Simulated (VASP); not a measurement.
**H2CO with PBEsol: from relaxation to properties**

Wanted: the relaxed cell of H2CO and its properties. The steps: relaxing cell and atoms (PBEsol), second relaxation, single point with fields (PBEsol), bands along the symmetry lines (PBEsol), density of states (PBEsol), volume scan with PBEsol, fit for PBEsol and response to an electric field (PBEsol). The start is a computed cell from the Materials Project.

Calculated with VASP 6.6.1; PBEsol; plane waves and PAW (H, C, O).

**1. Starting point**

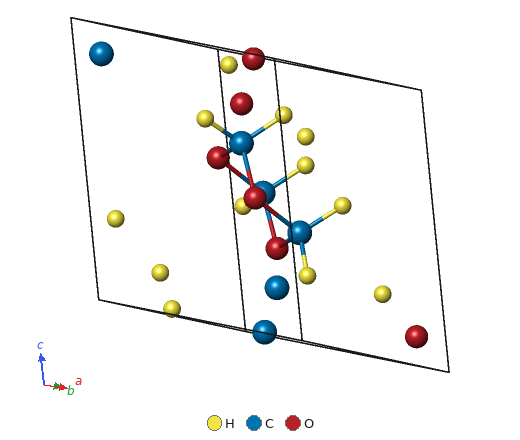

The cell as given, slightly off an axis (hydrogen yellow, carbon blue, oxygen red). Bonds to atoms that aren't drawn are left out.

**2. Relaxing cell and atoms (PBEsol)**

Properties are meant for the cell that this level of theory prefers, so cell and atoms are relaxed first (ISIF = 3) until forces and stress are small; EDIFFG sets the threshold. PBEsol restores the gradient expansion of exchange and is tuned for the cells of solids.

INCAR

```
SYSTEM = H2CO
PREC = Accurate
ENCUT = 520
EDIFF = 1E-06
NELM = 100
ISMEAR = 0
SIGMA = 0.05
LREAL = Auto
ALGO = Fast
GGA = PS
NBANDS = 60
LORBIT = 11
LWAVE = .FALSE.
LCHARG = .FALSE.
KPAR = 8
IBRION = 2
NSW = 60
ISIF = 3
EDIFFG = -0.01
```

POSCAR

```
H2CO
1.0
    4.7587870374      2.7474869771      2.8008484363
   -4.7587870374      2.7474869771      2.8008484363
    0.0000000000     -5.4949739542      2.8008484363
H C O
12 6 6
Direct
    0.7341910000      0.4494960000      0.2419840000
    0.4494960000      0.2419840000      0.7341910000
    0.2419840000      0.7341910000      0.4494960000
    0.2341910000      0.7419840000      0.9494960000
    0.7419840000      0.9494960000      0.2341910000
    0.9494960000      0.2341910000      0.7419840000
    0.8061790000      0.6425020000      0.5225150000
    0.6425020000      0.5225150000      0.8061790000
    0.1425020000      0.3061790000      0.0225150000
    0.3061790000      0.0225150000      0.1425020000
    0.0225150000      0.1425020000      0.3061790000
    0.5225150000      0.8061790000      0.6425020000
    0.0105620000      0.1729100000      0.8922190000
    0.5105620000      0.3922190000      0.6729100000
    0.3922190000      0.6729100000      0.5105620000
    0.1729100000      0.8922190000      0.0105620000
    0.8922190000      0.0105620000      0.1729100000
    0.6729100000      0.5105620000      0.3922190000
    0.4843110000      0.6039870000      0.3201450000
    0.6039870000      0.3201450000      0.4843110000
    0.3201450000      0.4843110000      0.6039870000
    0.9843110000      0.8201450000      0.1039870000
    0.8201450000      0.1039870000      0.9843110000
    0.1039870000      0.9843110000      0.8201450000
```

KPOINTS

```
Automatic mesh
0
Gamma
4 4 4
0 0 0
```

Potentials, in the order of the species: H, C and O (PBE family, release 64).

The run is started by

```
mpirun -np 8 vasp_std
```

The log of the run:

```text
[banner, memory and clock lines left out]
running    8 mpi-ranks, on    1 nodes
 distrk:  each k-point on    1 cores,    8 groups
 distr:  one band on    1 cores,    1 groups

 POSCAR found type information on POSCAR H C O
 POSCAR found :  3 types and      24 ions
|                                                                             |
|           W    W    AA    RRRRR   N    N  II  N    N   GGGG   !!!           |
|           W    W   A  A   R    R  NN   N  II  NN   N  G    G  !!!           |
|           W    W  A    A  R    R  N N  N  II  N N  N  G       !!!           |
|           W WW W  AAAAAA  RRRRR   N  N N  II  N  N N  G  GGG   !            |
|           WW  WW  A    A  R   R   N   NN  II  N   NN  G    G                |
|           W    W  A    A  R    R  N    N  II  N    N   GGGG   !!!           |
|                                                                             |
|     For optimal performance we recommend to set                             |
|       NCORE = 2 up to number-of-cores-per-socket                            |
|     NCORE specifies how many cores store one orbital (NPAR=cpu/NCORE).      |
|     This setting can greatly improve the performance of VASP for DFT.       |
|     The default, NCORE=1 might be grossly inefficient on modern             |
|     multi-core architectures or massively parallel machines. Do your        |
|     Unfortunately you need to use the default for GW and RPA                |
|     calculations (for HF NCORE is supported but not extensively tested      |
|     yet).                                                                   |
|                                                                             |

|                                                                             |
|               ----> ADVICE to this user running VASP <----                  |
|                                                                             |
|     You enforced a specific xc type in the INCAR file but a different       |
|     [... a line on the potential file left out ...]
|     I HOPE YOU KNOW WHAT YOU ARE DOING!                                     |
|                                                                             |

 LDA part: xc-table for (Slater+PW92), standard interpolation
 POSCAR, INCAR and KPOINTS ok, starting setup
 FFT: planning ... GRIDC
 FFT: planning ... GRID_SOFT
 FFT: planning ... GRID
 WAVECAR not read
 entering main loop
       N       E                     dE             d eps       ncg     rms          rms(c)
DAV:   1     0.345722791582E+03    0.34572E+03   -0.34726E+04  1560   0.108E+03
DAV:   2    -0.115285265906E+03   -0.46101E+03   -0.44272E+03  1968   0.252E+02
DAV:   3    -0.147576293097E+03   -0.32291E+02   -0.32028E+02  1960   0.673E+01
DAV:   4    -0.148028913098E+03   -0.45262E+00   -0.45128E+00  2088   0.868E+00
DAV:   5    -0.148035331461E+03   -0.64184E-02   -0.64134E-02  1984   0.995E-01    0.190E+01
RMM:   6    -0.141723693964E+03    0.63116E+01   -0.76677E+00  1560   0.945E+00    0.977E+00
RMM:   7    -0.140419004513E+03    0.13047E+01   -0.32281E+00  1560   0.594E+00    0.357E+00
RMM:   8    -0.140368476087E+03    0.50528E-01   -0.21613E-01  1560   0.187E+00    0.101E+00
RMM:   9    -0.140376428033E+03   -0.79519E-02   -0.40608E-02  1560   0.774E-01    0.245E-01
RMM:  10    -0.140379562932E+03   -0.31349E-02   -0.75718E-03  1560   0.345E-01    0.102E-01
RMM:  11    -0.140379575924E+03   -0.12992E-04   -0.14918E-03  1561   0.143E-01    0.426E-02
RMM:  12    -0.140379703201E+03   -0.12728E-03   -0.73914E-04  1560   0.932E-02    0.376E-02
RMM:  13    -0.140379683769E+03    0.19432E-04   -0.14185E-04  1560   0.435E-02    0.783E-03
RMM:  14    -0.140379688722E+03   -0.49526E-05   -0.32172E-05  1576   0.195E-02    0.981E-03
RMM:  15    -0.140379687784E+03    0.93757E-06   -0.10920E-05  1513   0.106E-02    0.407E-04
RMM:  16    -0.140379688032E+03   -0.24769E-06   -0.24812E-06  1206   0.429E-03
   1 F= -.14037969E+03 E0= -.14037969E+03  d E =-.140380E+03
 curvature:   0.00 expect dE= 0.000E+00 dE for cont linesearch  0.000E+00
 trial: gam= 0.00000 g(F)=  0.122E+00 g(S)=  0.283E-01 ort = 0.000E+00 (trialstep = 0.100E+01)
 search vector abs. value=  0.150E+00
 bond charge predicted
       N       E                     dE             d eps       ncg     rms          rms(c)
DAV:   1    -0.140260690180E+03    0.11900E+00   -0.19844E+01  1760   0.187E+01    0.117E+00
RMM:   2    -0.140298356071E+03   -0.37666E-01   -0.53847E-01  1560   0.313E+00    0.687E-01
RMM:   3    -0.140297528164E+03    0.82791E-03   -0.39028E-02  1560   0.909E-01    0.331E-01
RMM:   4    -0.140296867472E+03    0.66069E-03   -0.65754E-03  1560   0.364E-01    0.537E-02
RMM:   5    -0.140296933882E+03   -0.66410E-04   -0.80508E-04  1561   0.128E-01    0.335E-02
RMM:   6    -0.140296954384E+03   -0.20502E-04   -0.21668E-04  1560   0.599E-02    0.126E-02
RMM:   7    -0.140296958085E+03   -0.37012E-05   -0.51537E-05  1584   0.279E-02    0.918E-03
RMM:   8    -0.140296959368E+03   -0.12827E-05   -0.11703E-05  1497   0.133E-02    0.491E-03
RMM:   9    -0.140296959656E+03   -0.28847E-06   -0.38878E-06  1279   0.745E-03
   2 F= -.14029696E+03 E0= -.14029696E+03  d E =0.827284E-01
[... from here on, the cycles between the ionic steps are left out ...]
   3 F= -.14040439E+03 E0= -.14040439E+03  d E =-.247036E-01
   4 F= -.14040574E+03 E0= -.14040574E+03  d E =-.134592E-02
   5 F= -.14040665E+03 E0= -.14040665E+03  d E =-.225499E-02
   6 F= -.14040843E+03 E0= -.14040843E+03  d E =-.178715E-02
   7 F= -.14040844E+03 E0= -.14040844E+03  d E =-.179636E-02
   8 F= -.14040975E+03 E0= -.14040975E+03  d E =-.130702E-02
   9 F= -.14041207E+03 E0= -.14041207E+03  d E =-.363038E-02
  10 F= -.14040935E+03 E0= -.14040935E+03  d E =-.902036E-03
  11 F= -.14041236E+03 E0= -.14041236E+03  d E =-.391975E-02
  12 F= -.14041418E+03 E0= -.14041418E+03  d E =-.181665E-02
  13 F= -.14041723E+03 E0= -.14041723E+03  d E =-.486234E-02
  14 F= -.14041753E+03 E0= -.14041753E+03  d E =-.516906E-02
  15 F= -.14041836E+03 E0= -.14041836E+03  d E =-.599792E-02
  16 F= -.14042061E+03 E0= -.14042061E+03  d E =-.224483E-02
  17 F= -.14042156E+03 E0= -.14042156E+03  d E =-.320291E-02
  18 F= -.14042194E+03 E0= -.14042194E+03  d E =-.357638E-02
  19 F= -.14042301E+03 E0= -.14042301E+03  d E =-.106796E-02
  20 F= -.14042539E+03 E0= -.14042539E+03  d E =-.345701E-02
  21 F= -.14042637E+03 E0= -.14042637E+03  d E =-.443102E-02
  22 F= -.14042660E+03 E0= -.14042660E+03  d E =-.466136E-02
  23 F= -.14042696E+03 E0= -.14042696E+03  d E =-.364578E-03
  24 F= -.14042701E+03 E0= -.14042701E+03  d E =-.414670E-03
  25 F= -.14042714E+03 E0= -.14042714E+03  d E =-.125134E-03
  26 F= -.14042743E+03 E0= -.14042743E+03  d E =-.415254E-03
  27 F= -.14042761E+03 E0= -.14042761E+03  d E =-.593633E-03
  28 F= -.14042769E+03 E0= -.14042769E+03  d E =-.789903E-04
  29 F= -.14042791E+03 E0= -.14042791E+03  d E =-.302458E-03
  30 F= -.14042830E+03 E0= -.14042830E+03  d E =-.694992E-03
  31 F= -.14042884E+03 E0= -.14042884E+03  d E =-.122849E-02
  32 F= -.14042888E+03 E0= -.14042888E+03  d E =-.127534E-02
  33 F= -.14042901E+03 E0= -.14042901E+03  d E =-.140717E-02
  34 F= -.14042941E+03 E0= -.14042941E+03  d E =-.399371E-03
  35 F= -.14043027E+03 E0= -.14043027E+03  d E =-.125672E-02
  36 F= -.14043031E+03 E0= -.14043031E+03  d E =-.129285E-02
  37 F= -.14043058E+03 E0= -.14043058E+03  d E =-.156689E-02
  38 F= -.14043092E+03 E0= -.14043092E+03  d E =-.340682E-03
  39 F= -.14043108E+03 E0= -.14043108E+03  d E =-.494901E-03
  40 F= -.14043108E+03 E0= -.14043108E+03  d E =-.498680E-03
  41 F= -.14043121E+03 E0= -.14043121E+03  d E =-.128295E-03
  42 F= -.14043123E+03 E0= -.14043123E+03  d E =-.155295E-03
  43 F= -.14043130E+03 E0= -.14043130E+03  d E =-.602981E-04
  44 F= -.14043134E+03 E0= -.14043134E+03  d E =-.101806E-03
 curvature:  -0.96 expect dE=-0.173E-03 dE for cont linesearch -0.534E-07
 trial: gam= 0.78272 g(F)=  0.171E-03 g(S)=  0.921E-05 ort =-0.521E-05 (trialstep = 0.436E+00)
 search vector abs. value=  0.470E-03
 bond charge predicted
       N       E                     dE             d eps       ncg     rms          rms(c)
DAV:   1    -0.140431409001E+03   -0.72380E-04   -0.40013E-03  1584   0.277E-01    0.402E-02
RMM:   2    -0.140431380716E+03    0.28286E-04   -0.10308E-04  1560   0.413E-02    0.128E-02
RMM:   3    -0.140431379592E+03    0.11234E-05   -0.16795E-05  1560   0.161E-02    0.509E-03
RMM:   4    -0.140431379608E+03   -0.15569E-07   -0.19217E-06  1110   0.571E-03
  45 F= -.14043138E+03 E0= -.14043138E+03  d E =-.430502E-04
 trial-energy change:   -0.000043  1 .order   -0.000045   -0.000077   -0.000013
 step:   0.5286(harm=  0.5286)  dis= 0.00065  next Energy=  -140.431383 (dE=-0.466E-04)
 reached required accuracy - stopping structural energy minimisation
```

Wall time 14 min (8 MPI ranks of Intel Xeon Platinum 8259CL at 2.50GHz (Skylake/Cascade Lake), shared host); peak memory 3.7 GiB.

The logs omit lines about the potential files and the build; timing stands in the text.

[end of part 1 of 9]

[Lines on the potential files, build, host, timing and source positions are cut from VASP's logs without a mark.]

[Logs are printed without paths, hosts, clocks, repeated set-up lines and the standing remarks that a program may print on its own settings, such as how far it seeks lower states.]

[Hosts, paths, dates, database ids (printed as entryN), source tags and the programs' standing remarks are cut or masked in the printed files.]

[A measured line is paired with the nearest computed mode of its activity, which favours agreement.]

[In band tables of VASP the shares of atoms and orbitals are scaled to a sum of 1 inside the atoms' spheres.]
